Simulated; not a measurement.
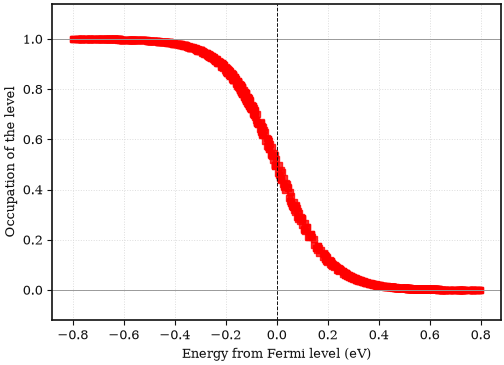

Occupations of the one-electron levels of the k mesh against their energy, from a run on Fe, space group Im-3m (No. 229), 1 atom in the cell, with the program.

**Name the smearing function and its width.**

Fermi-Dirac smearing with a width of 0.1 eV. The occupations stay between 0 and 1 and have long exponential tails; the slope at the Fermi level is 1/(4 × width).

The run behind this took 53 s of wall time on one thread of Arm Neoverse V1. The host was shared with other jobs. The program was a development build.
